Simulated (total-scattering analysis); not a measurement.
# Heating the zinc-blende solid solution (Hg₀.₄₄,Cd₀.₃₄,Zn₀.₂₂)S: energy and volume

512 atoms of the zinc-blende solid solution (Hg₀.₄₄,Cd₀.₃₄,Zn₀.₂₂)S were heated step by step at zero pressure. The method: classical molecular dynamics, Stillinger-Weber II-VI potential (Zhou et al., Phys. Rev. B 88, 085309 (2013)). Each point is an average over 5.2 ps; the energy holds the mean potential energy and 3/2 kT of motion. The run at 2130 K is left out, neither a sound crystal nor a full liquid.

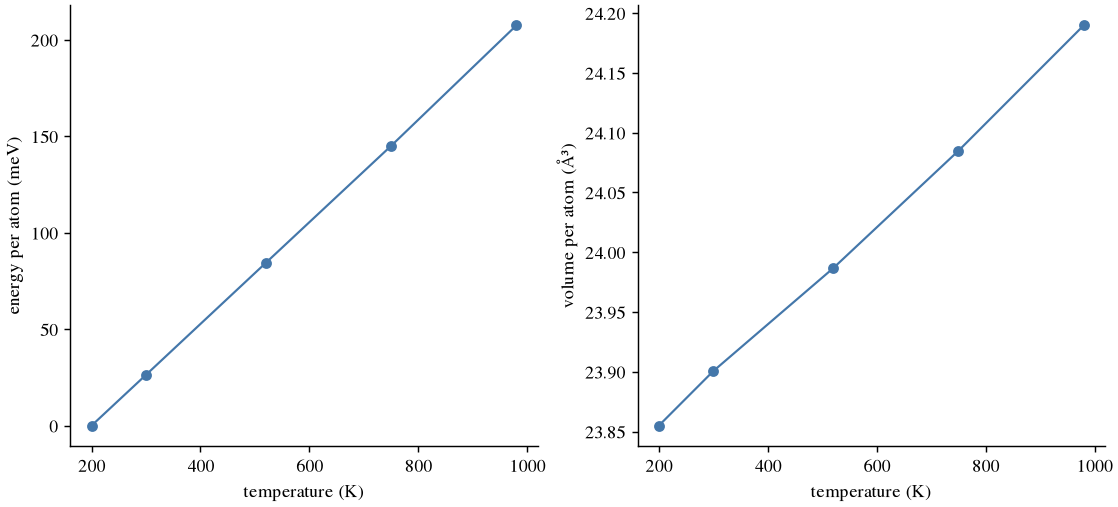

In the crystal the energy rises in a nearly straight line. Up to 520 K its slope is 3.06 k per atom (k is Boltzmann's constant). Classical mechanics gives 3 k for atoms on harmonic springs, half in motion and half in the springs: the rule of Dulong and Petit. Quantum effects, which this run leaves out, would lower it at low temperature. The volume per atom grows with it. A straight line up to 520 K means a linear expansion coefficient of 5.7 × 10⁻⁶ per K (a third of the relative slope of the volume). That is this potential's value, not a measured one. None of the runs shown melted in its few picoseconds. A small perfect crystal without a surface can be heated well beyond its melting point before it melts.

| T (K) | state | energy from the first point (meV/atom) | volume (Å³/atom) |
| --- | --- | --- | --- |
| 200 | crystal | 0.0 | 23.855 |
| 300 | crystal | 26.3 | 23.901 |
| 520 | crystal | 84.4 | 23.987 |
| 750 | crystal | 145.0 | 24.085 |
| 980 | crystal | 207.4 | 24.190 |

Values given without a source come from calculations.

The run (LAMMPS, dynamics of 29500 steps in all, Zn57Cd87Hg112S256, 512 atoms) took 46 s on 1 thread of Intel Xeon Platinum 8259CL at 2.50GHz (Skylake/Cascade Lake), shared host.
